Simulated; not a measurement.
# V_Sr in SrO (Fm-3m): charge-transition levels and formation energies

Charge states of V_Sr in SrO (Fm-3m), set against the band edges. Model: a cell of 54 host atoms with 1 Sr taken out.

Main program and level: unnamed code; place-levels on r2SCAN runs: charge-transition levels and formation energies with image-charge correction and potential alignment at the atomic sites; PAW set soft_1.

### Step 1. Starting point

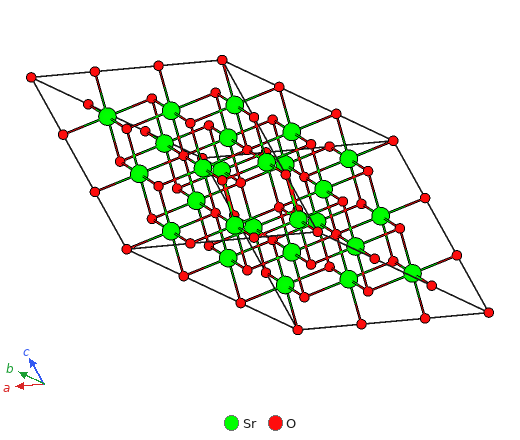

The cell as given, from a free direction (strontium green, oxygen red). Bonds to atoms that aren't drawn are left out. Some periodic images of atoms are drawn too.

The cell holds 53 atoms: 26 Sr and 27 O. Its edges and angles: a = 10.782 Å, b = 10.782 Å, c = 10.782 Å, α = 60.0°, β = 60.0°, γ = 60.0°. It derives from SrO (space group Fm-3m). Nearest the centre at fractional (0.500, 0.500, 0.500): O29 at 2.54 Å, O45 at 2.54 Å, O35 at 2.54 Å, O51 at 2.54 Å, O47 at 2.54 Å, O33 at 2.54 Å, Sr9 at 3.59 Å, Sr11 at 3.59 Å.

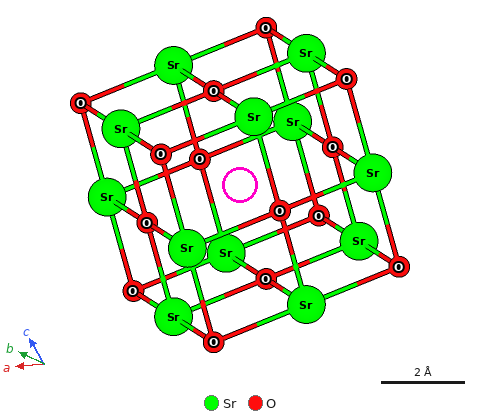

The atoms within 5 Å of the centre. A ring marks the centre wherever it is empty.

As a file:

```xyz
53
Lattice="0.0000 7.6243 7.6243 7.6243 0.0000 7.6243 7.6243 7.6243 0.0000" Properties=species:S:1:pos:R:3 pbc="T T T"
Sr    2.5414    2.5414    2.5414
O     0.0000    0.0000    0.0000
Sr    5.0829    5.0829    2.5414
O     2.5414    2.5414    0.0000
Sr    7.6243    7.6243    2.5414
O     5.0829    5.0829    0.0000
Sr    5.0829    2.5414    5.0829
O     2.5414    0.0000    2.5414
Sr    7.6243    5.0829    5.0829
O     5.0829    2.5414    2.5414
Sr   10.1657    7.6243    5.0829
O     7.6243    5.0829    2.5414
Sr    7.6243    2.5414    7.6243
O     5.0829    0.0000    5.0829
Sr   10.1657    5.0829    7.6243
O     7.6243    2.5414    5.0829
Sr   12.7072    7.6243    7.6243
O    10.1657    5.0829    5.0829
Sr    2.5414    5.0829    5.0829
O     0.0000    2.5414    2.5414
Sr    5.0829    7.6243    5.0829
O     2.5414    5.0829    2.5414
Sr    7.6243   10.1657    5.0829
O     5.0829    7.6243    2.5414
Sr    5.0829    5.0829    7.6243
O     2.5414    2.5414    5.0829
O     5.0829    5.0829    5.0829
Sr   10.1657   10.1657    7.6243
O     7.6243    7.6243    5.0829
Sr    7.6243    5.0829   10.1657
O     5.0829    2.5414    7.6243
Sr   10.1657    7.6243   10.1657
O     7.6243    5.0829    7.6243
Sr   12.7072   10.1657   10.1657
O    10.1657    7.6243    7.6243
Sr    2.5414    7.6243    7.6243
O     0.0000    5.0829    5.0829
Sr    5.0829   10.1657    7.6243
O     2.5414    7.6243    5.0829
Sr    7.6243   12.7072    7.6243
O     5.0829   10.1657    5.0829
Sr    5.0829    7.6243   10.1657
O     2.5414    5.0829    7.6243
Sr    7.6243   10.1657   10.1657
O     5.0829    7.6243    7.6243
Sr   10.1657   12.7072   10.1657
O     7.6243   10.1657    7.6243
Sr    7.6243    7.6243   12.7072
O     5.0829    5.0829   10.1657
Sr   10.1657   10.1657   12.7072
O     7.6243    7.6243   10.1657
Sr   12.7072   12.7072   12.7072
O    10.1657   10.1657   10.1657
```

The host's dielectric constants go in as inputs: 3.86 for the electrons alone, 21.43 with the ions, computed on the host (DFPT, PBEsol, on the r2SCAN cell), and a cell off the functional's own equilibrium shifts the ionic part.

The relaxed host is scaled by −1.5 % along all axes; the dielectric constants are those of the unstrained host.

The cell's shortest repeat is 10.8 Å.

### Step 2. The runs of each charge state

A transition level is the Fermi level at which two charge states cost the same, so each charge needs its own total energy, at its own relaxed structure.

Random displacements of about 0.05 Å break the site symmetry at the start, so that the relaxation can reach a distorted minimum if there is one. Forces are taken at one point at (¼, ¼, ¼). The cell holds 2 electrons more than the neutral one, with a uniform background that keeps it neutral on the whole.

The sampling was tested on the host first: at the k-points planned (1x1x1 shifted 0.25 0.25 0.25) its energy lies 0.004 eV an atom from the dense-mesh value, under the bound of 0.02 eV set for this test; that bounds the host's error, not the defect's.

One state's input; the others differ in charge, spin, start and seed, and in occupations where the table says so.

Input file qm2.relax/input.yaml:

```yaml
crystal:
  lattice:
    - [0.0, 2.54143393, 2.54143393]
    - [2.54143393, 0.0, 2.54143393]
    - [2.54143393, 2.54143393, 0.0]
  atoms:
    - { symbol: Sr, position: [0.5, 0.5, 0.5] }
    - { symbol: O, position: [0.0, 0.0, 0.0] }
  supercell: [3, 3, 3]
  defects: [{ vacancy: 26 }]
total_charge: -2
basis:
  ecutwfc: 500
  xc_grid: 2
hamiltonian:
  xc: r2scan
  pseudopotentials: { kind: paw, paw: { folder: soft_1 } }
kpoints:
  mp_grid: { grid: [1, 1, 1], shift: [0.25, 0.25, 0.25] }
scf:
  occupations: { method: fixed }
  max_iter: 60
output:
  forces: true
  charged_corrections: { epsilon: 3.86, static_epsilon: 21.43 }
relax:
  f_tol: 0.02
  max_steps: 80
  random_displacement: { amplitude: 0.05, seed: 4046 }
checkpoint:
  write: "../qm2.relax.run"
  compress: false
  write_wavefunctions: true
  write_every: 100000
```

Run with:

```sh
> dft run input.yaml --threads 8 --pin off --max-ram 15073MiB --backend cpu --events-out ev --progress --plain --runs-dir out
```

The relaxed structure is kept and the sampling changed to a 2×2×2 shifted mesh.

The run of this state that the levels use, under r2SCAN:

Input file qm2.point/input.yaml:

```yaml
crystal:
  checkpoint: "../qm2.relax.run"
  host: checkpoint
total_charge: -2
basis:
  ecutwfc: 500
  xc_grid: 2
hamiltonian:
  xc: r2scan
  pseudopotentials: { kind: paw, paw: { folder: soft_1 } }
kpoints:
  mp_grid: { grid: [2, 2, 2], shift: [0.5, 0.5, 0.5] }
scf:
  occupations: { method: fermi_dirac, width: 0.01 }
  max_iter: 60
output:
  forces: true
  eigenvalues: true
  charged_corrections:
    epsilon: 3.86
    static_epsilon: 21.43
    defect_position: [0.5, 0.5, 0.5]
  eigenstates: { localisation: true }
  populations: true
checkpoint:
  read: "../qm2.relax.run"
  write: "../qm2.point.run"
  compress: false
  write_wavefunctions: false
  write_every: 100000
```

Relaxations under r2SCAN at one point at (¼, ¼, ¼); times on 8 threads of Arm Neoverse V2, shared host:

```
charge  moment (μB)  occupations        outcome  steps  largest displacement against the far atoms (Å)     time
    −2            0        fixed      converged      4                                            0.19     44 s
    −1            1        fixed      converged      4                                            0.19  3.2 min
     0            0        fixed  not converged      -                                               -     34 s
     0            0  fermi-dirac      converged      4                                            0.19     70 s
    +1            1        fixed  not converged      1                                               -  2.6 min
    +1            1  fermi-dirac      converged      8                                            0.22  5.1 min
     0            2        fixed      converged      5                                            0.19  2.4 min
```

Single points under r2SCAN at a 2×2×2 shifted mesh; times on 8 threads of Arm Neoverse V2, shared host:

```
charge  moment (μB)  occupations    outcome     time
    −2            0  fermi-dirac  converged     47 s
    −1            1  fermi-dirac  converged  2.5 min
     0            0  fermi-dirac  converged     63 s
    +1            1  fermi-dirac  converged  3.3 min
     0            2  fermi-dirac  converged  2.7 min
```

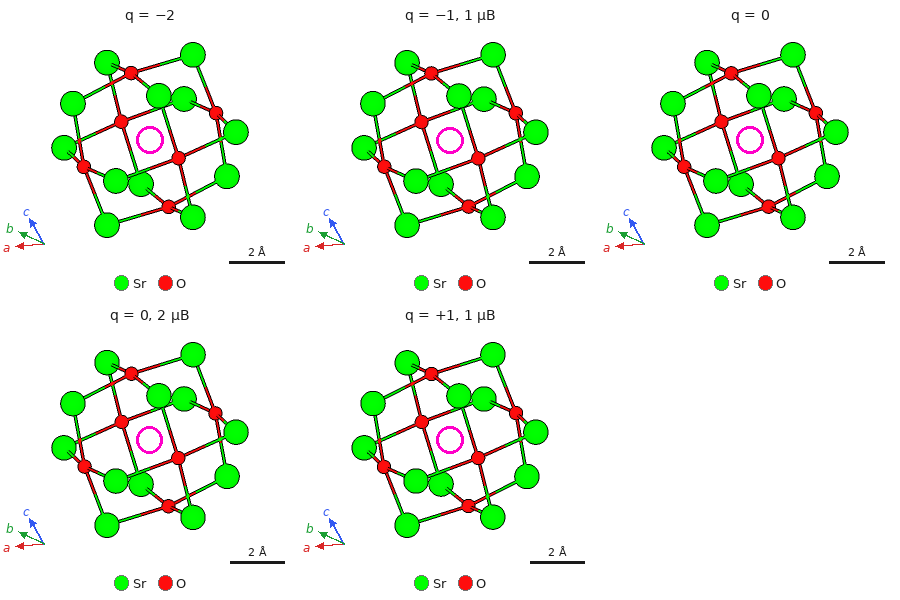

The structures near the centre after relaxation with r2SCAN, by charge. A ring marks the centre wherever it is empty.

Distances (Å) from the ideal centre to the nearest atoms after relaxation with r2SCAN:

```
charge  moment (μB)      1.      2.      3.      4.      5.      6.
    −2            0  O 2.73  O 2.73  O 2.73  O 2.73  O 2.73  O 2.74
    −1            1  O 2.73  O 2.73  O 2.73  O 2.74  O 2.74  O 2.74
     0            0  O 2.73  O 2.74  O 2.74  O 2.74  O 2.74  O 2.74
     0            2  O 2.73  O 2.73  O 2.73  O 2.73  O 2.73  O 2.74
    +1            1  O 2.72  O 2.72  O 2.72  O 2.72  O 2.76  O 2.76
```

### Step 3. place-levels, r2SCAN

A charged cell interacts with its images and the background, and its potential has another zero than the host's. place-levels removes the first by a point-charge model, screened by the static dielectric constant since the ions have relaxed around the charge, and the second by comparing potentials at atoms far from the defect.

The host is a run of the defect-free crystal in the same cutoffs, grids and k-points, so that basis and sampling errors cancel in part in the differences. Its band edges come from a run of the primitive cell that searches the zone for them. Chemical potentials are energies per atom of Sr (fcc), run with the same functional and cutoff.

Input file levels.point.yaml:

```yaml
host:
  run: host.point.run
  levels_from: { run: edges.point.run }
states: [qm2.point.run, qm1_M1.point.run, q0.point.run, qp1_M1.point.run, q0_M2.point.run]
geometry_from:
  qm2.point.run: qm2.relax.run
  qm1_M1.point.run: qm1_M1.relax.run
  q0.point.run: q0.relax_smeared.run
  qp1_M1.point.run: qp1_M1.relax_smeared.run
  q0_M2.point.run: q0_M2.relax.run
chemical_potentials:
  Sr:
    energy: -3555.131429
    dataset: "<sha256 of the dataset>"
epsilon: 3.86
static_epsilon: 21.43
vertical:
  - { from: qm2.point.run, to: qm2.point_neutral.run }
  - { from: qm1_M1.point.run, to: qm1_M1.point_neutral.run }
  - { from: qp1_M1.point.run, to: qp1_M1.point_neutral.run }
```

Run with:

```sh
> dft place-levels levels.point.yaml -- --threads 8 --pin off --max-ram 15073MiB
```

Numbers of over 12 decimals in the logs are rounded to 6 here.

The log of the run:

```text
[... repeated set-up lines and file paths are left out, and long positions are rounded to six places ...]
(+1/0) 0.122 eV beneath the valence edge (-0.179 eV without the band-filling correction), in the valence band
(0/-1) 0.132 eV above the valence edge, 3.645 eV under the conduction edge
(-1/-2) 0.409 eV above the valence edge, 3.368 eV under the conduction edge
formation energy of charge +1: +8.496 eV with the Fermi level at the valence edge
formation energy of charge 0: +8.374 eV with the Fermi level at the valence edge
formation energy of charge -1: +8.506 eV with the Fermi level at the valence edge
formation energy of charge -2: +8.915 eV with the Fermi level at the valence edge
vertical -2 to 0: no energy, since no alignment is typed
  the change from vertical[0].from (qm2.point.run) to vertical[0].to (qm2.point_neutral.run): by its potential at epsilon 3.86 it stands at 0.498 0.498 0.499, with an rms radius of about 6.6 Å (3.8 3.8 3.8 Å across the planes of the cell's vectors); [...]
vertical -1 to 0: no energy, since no alignment is typed
  the change from vertical[1].from (qm1_M1.point.run) to vertical[1].to (qm1_M1.point_neutral.run): by its potential at epsilon 3.86 it stands at 0.003 0.004 1.000, with an rms radius of about 5.8 Å (3.3 3.3 3.3 Å across the planes of the cell's vectors); [...]
vertical +1 to 0: no energy, since no alignment is typed
  the change from vertical[2].from (qp1_M1.point.run) to vertical[2].to (qp1_M1.point_neutral.run): by its potential at epsilon 3.86 it stands at 0.498 0.499 0.504, with an rms radius of about 4.6 Å (2.7 2.7 2.6 Å across the planes of the cell's vectors); [...]
[...]
of states[4] (q0_M2.point.run): its alignment with the host at atomic sites is doubtful: the cell is too small to show whether the defect's potential has decayed: take a larger one; stability_check_not_made
  of states[1] (qm1_M1.point.run): it parts from the run at its places by a charge that spreads by about 3.3 Å along one vector (1.5 Å or more is wide), by its potential at epsilon 3.86, taken for that of held ions (one typed too small widens it), where the [...]
  of states[0] (qm2.point.run): it parts from the run at its places by a charge that spreads by about 3.8 Å along one vector (1.5 Å or more is wide), by its potential at epsilon 3.86, taken for that of held ions (one typed too small widens it), where the cell [...]
  of states[2] (q0.point.run): its alignment with the host at atomic sites is doubtful: the cell is too small to show whether the defect's potential has decayed: take a larger one
  of vertical[0].from (qm2.point.run): it parts from the run at its places by a charge that spreads by about 3.8 Å along one vector (1.5 Å or more is wide), by its potential at epsilon 3.86, taken for that of held ions (one typed too small widens it), where [...]
  vertical[0].to (qm2.point_neutral.run): levels filled in part (TS 0.025 eV): its energy is of no whole electron's
  vertical[1].from (qm1_M1.point.run): levels filled in part (TS 0.008 eV): its energy is of no whole electron's
  of vertical[1].from (qm1_M1.point.run): stability_check_not_made; [...]
  vertical[1].to (qm1_M1.point_neutral.run): levels filled in part (TS 0.023 eV): its energy is of no whole electron's
  vertical[2].from (qp1_M1.point.run): levels filled in part (TS 0.009 eV): its energy is of no whole electron's
  of vertical[2].from (qp1_M1.point.run): its moments are held at its close (magnetization.spin_locking), by a field of 0.008 eV a Bohr magneton, and its energy and levels are of the state that this holds: a run that lets them go can end lower; [...]
  vertical[2].to (qp1_M1.point_neutral.run): levels filled in part (TS 0.023 eV): its energy is of no whole electron's
```

Elapsed: 0.48 s, on 8 threads of Arm Neoverse V2, shared host.

Levels between the charges placed, in eV above the valence top:

```
        gap (eV)  (+1/0)  (0/−1)  (−1/−2)
r2SCAN      3.78   -0.12    0.13     0.41
```

Corrections by state:

```
charge  moment (μB)  image terms and alignment (eV)  band filling (eV)  ε used  over the lowest of its charge, as the program ranks them, band filling apart (eV)
    +1          1.0                          -0.474             -0.057   21.43                                                                              0.000
     0          2.0                           0.000                  -       -                                                                              0.000
    −1          1.0                           0.565                  -   21.43                                                                              0.000
    −2          0.0                           1.292                  -   21.43                                                                              0.000
     0          0.0                           0.000                  -       -                                                                              0.186
```

The charged structures listed were also run neutral, and place-levels reads from each pair, by the potential or the spins, how wide the charge is by which they differ; that can be the carrier of either run.

```
charge  rms radius (Å)  spread where it is widest against the cell (Å)  wide from (Å)  reading
    +1             4.6                                            2.67           1.52     wide
    −1             5.8                                            3.35           1.52     wide
    −2             6.6                                            3.80           1.52     wide
```

The neutral runs of these pairs need not share the spin of the lowest neutral state, and very wide values only mean spread over the cell.

From the program's caveats on the states, each cut to its opening words:

- charge +1 (1 μB): it parts from the run at its places by a charge that spreads by about 2.7 Å along one vector (1.5 Å or more is wide), by its potential at epsilon 3.86, taken [...]
- charge +1 (1 μB): a band-filling correction moves a carrier to the host's band edge, which changes its energy by -0.057 eV
- charge +1 (1 μB), 0 (2 μB), −1 (1 μB), −2, 0: its alignment with the host at atomic sites is doubtful: the cell is too small to show whether the defect's potential has decayed: take a larger one
- charge +1 (1 μB): its moments are held at its close (magnetization.spin_locking), by a field of 0.008 eV a Bohr magneton, and its energy and levels are of the state that this [...]
- charge +1 (1 μB), 0 (2 μB), −1 (1 μB): flagged: stability check not made
- charge −1 (1 μB): it parts from the run at its places by a charge that spreads by about 3.3 Å along one vector (1.5 Å or more is wide), by its potential at epsilon 3.86, taken [...]
- charge −2: it parts from the run at its places by a charge that spreads by about 3.8 Å along one vector (1.5 Å or more is wide), by its potential at epsilon 3.86, taken [...]

The host's formation energy from the elements is -2.965 eV per atom at this strain; it sets how far the chemical potentials can move.

Limit set by the element alone; other compounds of these elements are not counted. Chemical potentials from the elements' reference states: O 0.00 eV, Sr -5.93 eV. Formation energies (O-rich), with the Fermi level at the valence top and at the conduction bottom (gap 3.78 eV):

```
charge  at valence top (eV)  at conduction bottom (eV)  correction included (eV)
    +1                 2.57                       6.34                     -0.53
     0                 2.44                       2.44                      0.00
    −1                 2.58                      -1.20                      0.56
    −2                 2.99                      -4.57                      1.29
```

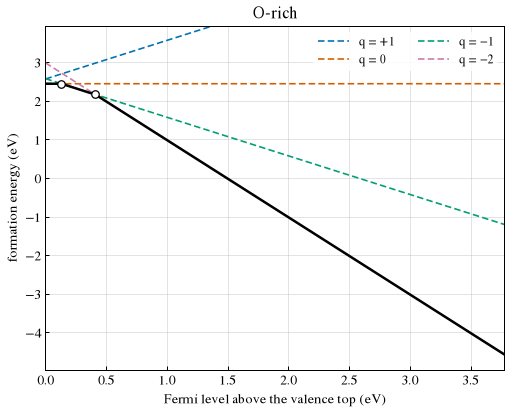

Formation energy against Fermi level; the thick line follows the lowest charge state and circles mark the transition levels.

Limit set by the element alone; other compounds of these elements are not counted. Chemical potentials from the elements' reference states: Sr 0.00 eV, O -5.93 eV. Formation energies (Sr-rich), with the Fermi level at the valence top and at the conduction bottom (gap 3.78 eV):

```
charge  at valence top (eV)  at conduction bottom (eV)  correction included (eV)
    +1                 8.50                      12.27                     -0.53
     0                 8.37                       8.37                      0.00
    −1                 8.51                       4.73                      0.56
    −2                 8.92                       1.36                      1.29
```

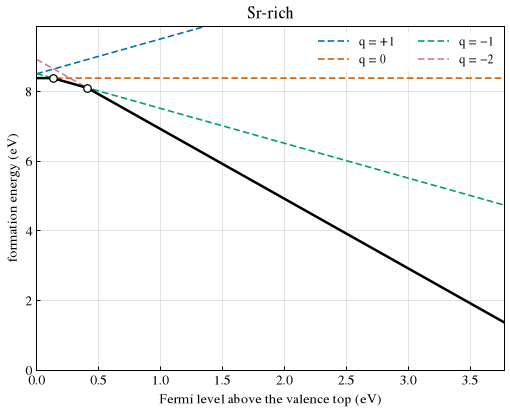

Formation energy against Fermi level; the thick line follows the lowest charge state and circles mark the transition levels.

### Step 4. Results

| Property | Result |
| --- | --- |
| gap of the host | 3.78 eV (r2SCAN) |
| level (plus 1/0) | 0.12 eV below the valence top (-0.18 eV above the valence top without the band-filling term) |
| level (0/minus 1) | 0.13 eV above the valence top |
| level (minus 1/minus 2) | 0.41 eV above the valence top |
| lowest of the charges placed, just above the valence top (0.02 eV) | 0 |
| lowest of the charges placed, just below the conduction bottom (0.02 eV) | −2 |
| lowest formation energy at mid-gap of the charges run, O-rich | -0.79 eV |
| lowest formation energy at mid-gap of the charges run, Sr-rich | 5.14 eV |

Of the charges placed (−2, −1, 0 and +1), the lowest changes at 0.13 eV (0/−1) and 0.41 eV (−1/−2) above the valence top, in a gap of 3.78 eV. (0/−1) and (−1/−2) lie nearer to a band edge than the share of the finite-size correction in them (0.56 and 0.73 eV), and that correction holds for a localised charge alone. (0/−1) lies 0.13 eV from a band edge, less than the doubt on such levels. Charges below −2 were not placed, so these runs say nothing of levels that involve them. States placed: +1 at 1 μB; 0 at 2 μB and 0 μB; −1 at 1 μB; −2 at 0 μB. Other spin states or structures, where not listed, weren't placed. The program finds carriers beyond a band edge of the host and adds a band-filling term at charge +1 (-0.06 eV); steps to such a charge show no bound level, and a defect level inside a band would be read the same way. The program doubts the alignment of potentials for at least one state, a sign that the cell is small. What this leaves open: r2SCAN makes the gap too small and tends to spread out bound carriers; where a gas molecule sets a chemical potential or the host's formation energy, its binding is uncorrected.

[Logs are printed without paths, hosts, clocks, repeated set-up lines and the standing remarks that a program may print on its own settings, such as how far it seeks lower states.]

[Hosts, paths, dates, database ids (printed as entryN), source tags and the programs' standing remarks are cut or masked in the printed files.]

[Where a table of states has a column of steps, it counts the stored structures, which are thinned; the runs took as many ionic steps or more.]

[A defect's name tells the site on which it was built; relaxed atoms can leave that site.]

[For some hosts the program warned that the k-mesh of the response run may be too coarse for force constants and the static dielectric constant; such warnings are not shown here.]
